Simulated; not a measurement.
**Ge: relaxing cell and atoms**

The task, for Ge: one run (relaxing cell and atoms).

Program: an electronic-structure code. Level of theory: DFT PBE, scalar-relativistic, plane waves, PAW. These are calculated values, not measurements.

**Measured values to compare with.**

“Tuning superconductivity in nanosecond laser annealed boron doped Si1-xGex epilayers”, 2024, arxiv:2404.02748 quotes, for a bulk crystal of Ge: lattice constant a 5.6578 Å.

The results are compared with them further down.

## (1) Starting point

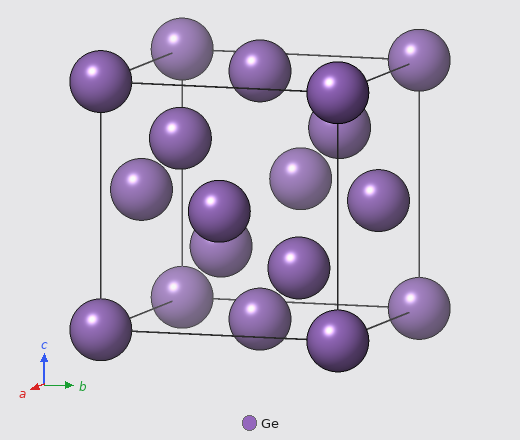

The starting structure, seen slightly off an axis (germanium purple). Atoms on the faces are drawn again on the opposite ones. The cell drawn here is the conventional one.

Coordinates:

```xyz
2
Lattice="0.0000 2.8289 2.8289 2.8289 0.0000 2.8289 2.8289 2.8289 0.0000" Properties=species:S:1:pos:R:3 pbc="T T T"
Ge    0.0000    0.0000    0.0000
Ge    1.4145    1.4145    1.4145
```

## (2) Relaxing cell and atoms: Ge, no spin

input.yaml reads:

```yaml
crystal:
  lattice:
    - [0.0, 2.82895, 2.82895]
    - [2.82895, 0.0, 2.82895]
    - [2.82895, 2.82895, 0.0]
  atoms:
    - { symbol: Ge, position: [0.0, 0.0, 0.0] }
    - { symbol: Ge, position: [0.25, 0.25, 0.25] }
scf:
  occupations: { method: gaussian, width: 0.05 }
output:
  forces: true
  stress: true
  eigenvalues: true
kpoints:
  mp_grid: { grid: [10, 10, 10] }
hamiltonian:
  xc: pbe
relax:
  f_tol: 0.005
  cell: { stress_tol: 0.05 }
```

Run with:

```sh
dft run input.yaml --threads 1 --pin off --max-ram 2560MiB --backend cpu --events-out ev --progress --plain --runs-dir out
```

What it wrote:

```text
Warning: RAYON_NUM_THREADS=2 ignored (pool sized by the plan → 1); use --threads N
Engine: dft, x86_64-unknown-linux-gnu
Pseudopotentials: kind: paw
Pseudopotential: Ge, paw, valence charge 14, recommended cutoff 420 eV (normal), Ge.paw
Functional definition: PBE
  parameter kappa = 0.804
  parameter beta = 0.06672455060314922
  exchange = pbe_x(kappa = kappa, mu = beta*pi^2/3)
  correlation = pbe_c(beta = beta)
Crystal: 2 atoms, lattice volume = 45.280 Å³
Basis set: ecut = 420 eV, 893 PW (Γ), exchange–correlation on 54×54×54 points (8 copies of the dense FFT grid, shifted against one another)
Bands: 18, of which v1, the nominal top of the filled ones, is band 14 counted from 1 (13 counted from 0)
Symmetry: 48 space group operations
Space group: Fd-3m (ITA 227), of the structure as read, at distance tolerance 3.6e-5 Å
k-points: 47 of 1000
Non-local potential: Ge, projectors of the file, l = 0: 2, l = 1: 2, l = 2: 3, l = 3: 1
PAW form: soft (Blöchl's): semilocal exchange-correlation on the pseudo side does not see the compensation charge
PAW one-centre angular grid: Ge, 590 points (default); XC on 64 Gauss nodes
Initial density: superposition of atomic densities (neutral atoms: chi_scale 0, normalization atom), corrected by the library's trained network
Initial wavefunctions: pseudopotential atomic-orbital guess
Functional: x = pbe(κ = 0.804, μ = 0.2195149727645171), c = pbe(β = 0.06672455060314922)
SCF iter   1: F=—  HF=-8589.938121 eV  |F-HF|=—  |Δ(HF+E_count)|=         —  Δρ=1.26e-3  dr2=7.38e-4  ethr=1.77e-3  ⟨swp⟩=6.0  Hψ=4032  notcnv=0
preconditioner: auto → none  [insulator: Δε(μ)=0.150 eV  Ē_g=23.453 eV  σ=0.050 eV  W_gap=0.52  n_scr=14 (ndim 8)  ℏωp=29.2 eV  f_vac=0.080  D(μ)=0.07/eV (n_scr^D=0)  ε∞_Penn≈2.6]
SCF iter   2: F=—  HF=-8589.937621 eV  |F-HF|=—  |Δ(HF+E_count)|=   5.01e-4  Δρ=8.71e-4  dr2=2.17e-4  ethr=2.64e-6  ⟨swp⟩=2.0  Hψ=1777  notcnv=0
SCF iter   3: F=—  HF=-8589.937604 eV  |F-HF|=—  |Δ(HF+E_count)|=   1.63e-5  Δρ=3.01e-4  dr2=2.81e-5  ethr=7.75e-7  ⟨swp⟩=2.0  Hψ=1505  notcnv=0
SCF iter   4: F=—  HF=-8589.937634 eV  |F-HF|=—  |Δ(HF+E_count)|=   2.92e-5  Δρ=1.09e-4  dr2=4.73e-6  ethr=1.00e-7  ⟨swp⟩=2.0  Hψ=1035  notcnv=0
SCF iter   5: F=—  HF=-8589.937638 eV  |F-HF|=—  |Δ(HF+E_count)|=   4.15e-6  Δρ=3.20e-5  dr2=3.01e-7  ethr=1.69e-8  ⟨swp⟩=2.0  Hψ=1505  notcnv=0
SCF iter   6: F=-8589.937638 eV  HF=-8589.937638 eV  |F-HF|=2.19e-9  |Δ(HF+E_count)|=   9.06e-8  Δρ=3.05e-6  dr2=2.69e-9  ethr=3.57e-10  ⟨swp⟩=5.0  Hψ=3809  notcnv=0
SCF 1 converged in 6 iterations: F = -8589.937638 eV  dr2 = 2.69e-9
relax step   1: F+E_penalty+E_count = -8589.93763773 eV  Δ(F+E_penalty+E_count) = +0.000e0 eV  max|allowed force component| = 1.388e-17 eV/Å  Δτ_max = 0.0000 Å  P = +3.629 GPa  Ω = 45.280 Å³  (6 SCF iters, dr2 threshold 1.00e-7 eV, accepted)
Crystal: 2 atoms, lattice volume = 47.250 Å³
Basis set: ecut = 420 eV, 941 PW (Γ), exchange–correlation on 54×54×54 points (8 copies of the dense FFT grid, shifted against one another)
Initial density: handed on by an earlier stage of this run
Initial wavefunctions: those handed on with the density
iter 1 solved again at ethr=6.62e-6 eV; its pass at ethr=3.10e-3 eV (dr2=1.85e-3 eV) is discarded
SCF iter   1: F=—  HF=-8589.963091 eV  |F-HF|=—  |Δ(HF+E_count)|=         —  Δρ=1.82e-3  dr2=1.86e-3  ethr=6.62e-6  ⟨swp⟩=1.0  Hψ=4751  notcnv=0
preconditioner: auto → Kerker (q_TF=auto, 2.500 Å⁻¹)  [metal: Δε(μ)=0.056 eV  Ē_g=23.265 eV  σ=0.050 eV  W_gap=0.48  n_scr=14 (ndim 8)  ℏωp=28.6 eV  f_vac=0.093  D(μ)=0.10/eV (n_scr^D=0)]
SCF iter   2: F=—  HF=-8589.963167 eV  |F-HF|=—  |Δ(HF+E_count)|=   7.53e-5  Δρ=1.26e-3  dr2=1.05e-3  ethr=6.62e-6  ⟨swp⟩=1.0  Hψ=846  notcnv=0
SCF iter   3: F=—  HF=-8589.963241 eV  |F-HF|=—  |Δ(HF+E_count)|=   7.43e-5  Δρ=3.12e-4  dr2=1.06e-4  ethr=3.75e-6  ⟨swp⟩=1.0  Hψ=846  notcnv=0
SCF iter   4: F=—  HF=-8589.963311 eV  |F-HF|=—  |Δ(HF+E_count)|=   7.04e-5  Δρ=6.19e-5  dr2=1.38e-6  ethr=3.77e-7  ⟨swp⟩=2.0  Hψ=1037  notcnv=0
SCF iter   5: F=—  HF=-8589.963315 eV  |F-HF|=—  |Δ(HF+E_count)|=   3.57e-6  Δρ=4.16e-5  dr2=4.93e-7  ethr=7.14e-10  ⟨swp⟩=6.7  Hψ=4087  notcnv=0
SCF iter   6: F=-8589.963315 eV  HF=-8589.963315 eV  |F-HF|=2.56e-7  |Δ(HF+E_count)|=   1.87e-7  Δρ=1.31e-5  dr2=5.69e-8  ethr=7.14e-10  ⟨swp⟩=5.0  Hψ=3787  notcnv=0
SCF 2 converged in 6 iterations: F = -8589.963315 eV  dr2 = 5.69e-8
relax step   2: F+E_penalty+E_count = -8589.96331515 eV  Δ(F+E_penalty+E_count) = -2.568e-2 eV  max|allowed force component| = 3.180e-17 eV/Å  Δτ_max = 0.0000 Å  P = +0.695 GPa  Ω = 47.250 Å³  energy of the carried Pulay correction = -3.165e-4 eV  (6 SCF iters, dr2 threshold 2.00e-7 eV, accepted)
Crystal: 2 atoms, lattice volume = 47.742 Å³
iter 1 solved again at ethr=5.47e-7 eV; its pass at ethr=3.10e-3 eV (dr2=1.53e-4 eV) is discarded
SCF iter   1: F=—  HF=-8589.964395 eV  |F-HF|=—  |Δ(HF+E_count)|=         —  Δρ=4.49e-4  dr2=1.12e-4  ethr=5.47e-7  ⟨swp⟩=2.0  Hψ=4604  notcnv=0
preconditioner: auto → none  [insulator: Δε(μ)=0.214 eV  Ē_g=23.229 eV  σ=0.050 eV  W_gap=0.57  n_scr=14 (ndim 8)  ℏωp=28.4 eV  f_vac=0.087  D(μ)=0.13/eV (n_scr^D=0)  ε∞_Penn≈2.5]
SCF iter   2: F=—  HF=-8589.964388 eV  |F-HF|=—  |Δ(HF+E_count)|=   7.50e-6  Δρ=2.15e-4  dr2=2.28e-5  ethr=4.00e-7  ⟨swp⟩=1.0  Hψ=846  notcnv=0
SCF iter   3: F=—  HF=-8589.964396 eV  |F-HF|=—  |Δ(HF+E_count)|=   8.02e-6  Δρ=3.85e-5  dr2=2.41e-7  ethr=8.15e-8  ⟨swp⟩=2.0  Hψ=1036  notcnv=0
SCF iter   4: F=-8589.964396 eV  HF=-8589.964396 eV  |F-HF|=3.59e-8  |Δ(HF+E_count)|=   1.47e-8  Δρ=1.25e-5  dr2=4.74e-8  ethr=7.14e-10  ⟨swp⟩=5.0  Hψ=3847  notcnv=0
SCF 3 converged in 4 iterations: F = -8589.964396 eV  dr2 = 4.74e-8
relax step   3: F+E_penalty+E_count = -8589.96439599 eV  Δ(F+E_penalty+E_count) = -1.081e-3 eV  max|allowed force component| = 6.014e-17 eV/Å  Δτ_max = 0.0000 Å  P = +0.064 GPa  Ω = 47.742 Å³  energy of the carried Pulay correction = -3.934e-4 eV  (4 SCF iters, dr2 threshold 2.00e-7 eV, accepted)
Crystal: 2 atoms, lattice volume = 47.794 Å³
iter 1 solved again at ethr=5.82e-9 eV; its pass at ethr=3.10e-3 eV (dr2=1.63e-6 eV) is discarded
SCF iter   1: F=—  HF=-8589.964413 eV  |F-HF|=—  |Δ(HF+E_count)|=         —  Δρ=5.13e-5  dr2=1.28e-6  ethr=5.82e-9  ⟨swp⟩=2.0  Hψ=4606  notcnv=0
preconditioner: auto → none  [insulator: Δε(μ)=0.214 eV  Ē_g=23.227 eV  σ=0.050 eV  W_gap=0.59  n_scr=14 (ndim 8)  ℏωp=28.4 eV  f_vac=0.085  D(μ)=0.13/eV (n_scr^D=0)  ε∞_Penn≈2.5]
SCF iter   2: F=—  HF=-8589.964398 eV  |F-HF|=—  |Δ(HF+E_count)|=   1.51e-5  Δρ=2.62e-5  dr2=3.00e-7  ethr=4.59e-9  ⟨swp⟩=1.3  Hψ=859  notcnv=0
SCF iter   3: F=-8589.964399 eV  HF=-8589.964399 eV  |F-HF|=2.06e-9  |Δ(HF+E_count)|=   1.86e-7  Δρ=2.65e-6  dr2=1.77e-9  ethr=3.70e-11  ⟨swp⟩=3.0  Hψ=3381  notcnv=0
SCF 4 converged in 3 iterations: F = -8589.964399 eV  dr2 = 1.77e-9
relax step   4: F+E_penalty+E_count = -8589.96439854 eV  Δ(F+E_penalty+E_count) = -2.555e-6 eV  max|allowed force component| = 2.776e-17 eV/Å  Δτ_max = 0.0000 Å  P = +0.000 GPa  Ω = 47.794 Å³  energy of the carried Pulay correction = -4.015e-4 eV  (3 SCF iters, dr2 threshold 1.03e-8 eV, accepted)
Basis set: ecut = 420 eV, 941 PW (Γ), exchange–correlation on 60×60×60 points (8 copies of the dense FFT grid, shifted against one another)
Initial wavefunctions: pseudopotential atomic-orbital guess (no wavefunctions were taken with the density)
iter 1 solved again at ethr=4.19e-7 eV; its pass at ethr=3.10e-3 eV (dr2=1.17e-4 eV) is discarded
SCF iter   1: F=—  HF=-8589.938912 eV  |F-HF|=—  |Δ(HF+E_count)|=         —  Δρ=1.48e-3  dr2=5.87e-5  ethr=4.19e-7  ⟨swp⟩=2.2  Hψ=5826  notcnv=0
preconditioner: auto → none  [insulator: Δε(μ)=0.213 eV  Ē_g=23.237 eV  σ=0.050 eV  W_gap=0.54  n_scr=14 (ndim 8)  ℏωp=28.4 eV  f_vac=0.081  D(μ)=0.12/eV (n_scr^D=0)  ε∞_Penn≈2.5]
SCF iter   2: F=—  HF=-8589.958098 eV  |F-HF|=—  |Δ(HF+E_count)|=   1.92e-2  Δρ=7.36e-4  dr2=9.27e-6  ethr=2.10e-7  ⟨swp⟩=2.1  Hψ=1057  notcnv=0
SCF iter   3: F=—  HF=-8589.962861 eV  |F-HF|=—  |Δ(HF+E_count)|=   4.76e-3  Δρ=4.02e-4  dr2=5.44e-6  ethr=3.31e-8  ⟨swp⟩=3.0  Hψ=1617  notcnv=0
SCF iter   4: F=—  HF=-8589.964786 eV  |F-HF|=—  |Δ(HF+E_count)|=   1.93e-3  Δρ=6.07e-5  dr2=3.85e-7  ethr=1.94e-8  ⟨swp⟩=3.0  Hψ=1563  notcnv=0
SCF iter   5: F=—  HF=-8589.964822 eV  |F-HF|=—  |Δ(HF+E_count)|=   3.54e-5  Δρ=7.06e-6  dr2=2.30e-8  ethr=1.38e-9  ⟨swp⟩=2.0  Hψ=1507  notcnv=0
SCF iter   6: F=—  HF=-8589.964822 eV  |F-HF|=—  |Δ(HF+E_count)|=   6.57e-8  Δρ=8.84e-7  dr2=4.86e-10  ethr=8.23e-11  ⟨swp⟩=2.0  Hψ=1037  notcnv=0
SCF iter   7: F=—  HF=-8589.964822 eV  |F-HF|=—  |Δ(HF+E_count)|=   2.51e-9  Δρ=4.35e-7  dr2=1.86e-10  ethr=1.74e-12  ⟨swp⟩=2.0  Hψ=1030  notcnv=0
SCF iter   8: F=-8589.964822 eV  HF=-8589.964822 eV  |F-HF|=0.00e0  |Δ(HF+E_count)|=  3.13e-10  Δρ=4.06e-8  dr2=1.86e-12  ethr=1.00e-12  ⟨swp⟩=4.0  Hψ=3516  notcnv=0
SCF 5 converged in 8 iterations: F = -8589.964822 eV  dr2 = 1.86e-12
relax step   5: F+E_penalty+E_count = -8589.96482190 eV  Δ(F+E_penalty+E_count) = -4.234e-4 eV  max|allowed force component| = 3.701e-17 eV/Å  Δτ_max = 0.0000 Å  P = +0.007 GPa  Ω = 47.794 Å³  stress off target by 7.28e-3 GPa  SCF on the basis re-selected at this cell (its energy is not comparable with the rows above)  (8 SCF iters)
basis re-selected at this cell: Δ(F+E_penalty+E_count) = -4.234e-4 eV, ΔP = +0.007 GPa vs the last step (what re-selecting the basis moved, of the pressure what is left beyond the Pulay correction that the steps carried, after the strain that the cell walked since its last selection, with what the two solves' SCF thresholds leave and, on support functions, any second-order correction that the steps lacked; it is no measure of the basis error at this ecutwfc). The dense FFT grid was sized anew with the basis: this SCF ran on 30×30×30 points, the steps before it on 27×27×27, so part of this shift can come from that change (see relax.cell in the input reference). This SCF's stress stands 7.28e-3 GPa from its target on what of the cell is left free (relax.cell.stress_tol is 5.00e-2 GPa) and its largest allowed force component is 3.70e-17 eV/Å (relax.f_tol is 5.00e-3 eV/Å): within both
SCF converged after 8 iterations
Free energy (F): -8589.964822 eV
Harris-Foulkes:  -8589.964822 eV  (|F-HF|=0.00e0)
Internal energy: -8589.964661 eV  (E = F + TS)
E sigma→0 (E₀):  -8589.964741 eV
Entropy (-TS):   -0.000161 eV (-0.081 meV/atom)
Fermi energy:    7.869803 eV
--- Per-component energies (eV) ---
  E_band       = -315.432754
  E_kinetic    = 221.736076
  E_local      = -5018.109722  (includes V_loc(G=0)·N_el)
  E_nonlocal   = 836.389997
  E_hartree    = 2199.024255
  E_xc         = -150.588757
  E_vxc        = -128.462036  (∫ρ·V_xc dr)
  E_paw        = -4039.285992  (= ΣΔE_a)
  E_vpaw       = -625.036430  (= ΣTr[D̂ρ^β])
  E_aug_tail   = 0.000779  (compensation charges beyond the density's cutoff)
  E_ewald      = -2639.131296
  E_smearing   = -0.000161  (= −TS)
  E_closure    = 0.000000  (closes the sum)
  Σ components = -8589.964822   (vs F -8589.964822, Δ=0.00e0)
--- Forces (eV/Å), atoms counted from 1 ---
  atom   1  Ge    -0.00000000     0.00000000    -0.00000000
  atom   2  Ge     0.00000000     0.00000000    -0.00000000
  max |Σ_I F_I| component: 5.55e-17 eV/Å
--- Stress (GPa, compression-positive) ---
        0.007277      -0.000000      -0.000000
       -0.000000       0.007277      -0.000000
       -0.000000      -0.000000       0.007277
  P = ⅓ Tr σ = 0.0073 GPa (0.073 kbar)
--- Band table (eV; the first three rows and the last of 47) ---
  k-point 0: bands = ["-16.8532", "-16.8532", "-16.8532", "-16.8216", "-16.8216", "-16.6375", "-16.6375", "-16.6375", "-16.6290", "-16.6290", "-4.4946", "7.4246", "7.8781", "7.8781", "7.8781", "10.4029", "10.4029", "10.4029"]
  k-point 1: bands = ["-16.8582", "-16.8582", "-16.8518", "-16.8148", "-16.8148", "-16.6463", "-16.6463", "-16.6392", "-16.6213", "-16.6213", "-4.3787", "5.8908", "7.6645", "7.6645", "8.6475", "10.6910", "10.6910", "10.9021"]
  k-point 2: bands = ["-16.8659", "-16.8659", "-16.8479", "-16.8026", "-16.8026", "-16.6572", "-16.6572", "-16.6436", "-16.6128", "-16.6128", "-4.0381", "4.0785", "7.2501", "7.2501", "8.5356", "11.2288", "11.2288", "12.3525"]
  k-point 46: bands = ["-16.8939", "-16.8939", "-16.7753", "-16.7753", "-16.7277", "-16.7277", "-16.6988", "-16.6988", "-16.5816", "-16.5816", "-0.7374", "-0.7374", "4.2847", "4.2847", "11.1647", "11.1647", "13.4505", "13.4505"]
--- Relaxed structure (4 steps of the walk, 4 accepted, 1 SCFs on fresh bases) ---
  F+E_penalty+E_count = -8589.96482190 eV   max|allowed force component| = 3.701e-17 eV/Å   (the final SCF, on the basis selected at the relaxed cell)
  cell:  # Å, volume = 47.7939 Å³
    - [-2.9537234816067165e-34, 2.88036531469113, 2.88036531469113]
    - [2.88036531469113, 3.622491060924263e-34, 2.88036531469113]
    - [2.88036531469113, 2.88036531469113, 3.1049923325457496e-34]
  atoms:
    - { symbol: Ge, position: [-4.818407003352922e-35, 2.5490963116507746e-35, -4.251079330427384e-35] }
    - { symbol: Ge, position: [0.25, 0.25, 0.25] }
```

Run time: 22 s. Hardware: 1 thread of Intel Xeon at 2.30GHz, shared host; peak memory 0.4 GiB.

Relaxation path:

| step | energy from step 1 (eV/cell) | largest force component (eV/Å) | pressure (GPa) | volume (Å³) |
| --- | --- | --- | --- | --- |
| 1 | 0.0000 | 0.0000 | 3.63 | 45.28 |
| 2 | -0.0257 | 0.0000 | 0.69 | 47.25 |
| 3 | -0.0268 | 0.0000 | 0.06 | 47.74 |
| 4 | -0.0268 | 0.0000 | 0.00 | 47.79 |
| 5 | -0.0272 | 0.0000 | 0.01 | 47.79 |

Step 1 is the start. Step 5 repeats the geometry before it on a plane-wave basis chosen anew for that cell, so its energy need not be comparable with the rows above.

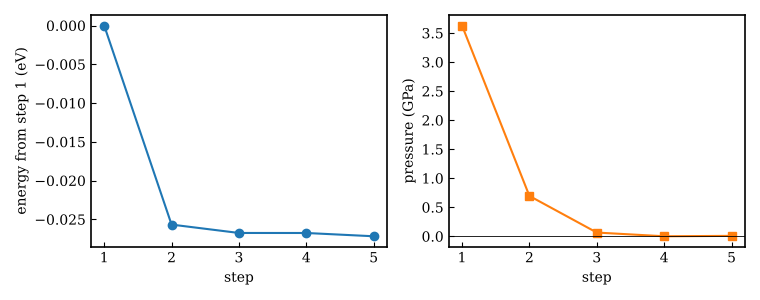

Energy and pressure along the relaxation.

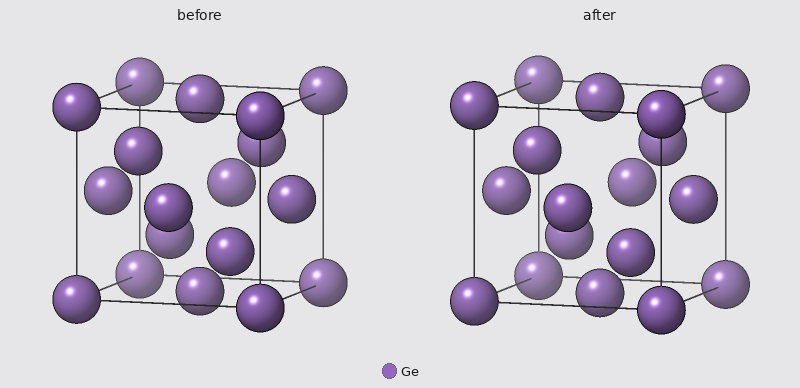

Before and after, at one scale. The change is too small to see at this scale.

Lengths and angles in the start's conventional setting:

|  | before | after | change |
| --- | --- | --- | --- |
| a (Å) | 5.658 | 5.761 | +1.8 % |
| b (Å) | 5.658 | 5.761 | +1.8 % |
| c (Å) | 5.658 | 5.761 | +1.8 % |
| volume (Å³/atom) | 22.64 | 23.90 | +5.6 % |
| shortest distance (Å) | 2.450 | 2.494 | +1.8 % |
| space group (0.01 Å) | Fd-3m | Fd-3m | same |

The run keeps the 48 symmetry operations of the start, so it could not have lowered the symmetry.

## (3) The runs side by side

| step | volume (Å³/atom) | pressure (GPa) | energy (eV) | gap on the mesh (eV) | time |
| --- | --- | --- | --- | --- | --- |
| 2 | 23.90 | 0.0 | -8589.965 | 0.00 | 22 s |

```
                           quantity                                                                      value
relaxed cell, step 2 (conventional)  a = 5.761 Å, b = 5.761 Å, c = 5.761 Å, α = 90.00°, β = 90.00°, γ = 90.00°
```

Measured lattice constant a of Ge: 5.6578 Å (quoted in “Tuning superconductivity in nanosecond laser annealed boron doped Si1-xGex epilayers”, 2024, arxiv:2404.02748). This calculation gives 5.761 Å (+1.8 %). 2 values of this kind are on record in papers (5.6578 to 5.658 Å); this one was drawn at random among those near their median. That is the cell relaxed with PBE, without thermal expansion or zero-point motion. Ge is measured to have a gap, so the metal found with PBE is a failure of that level.
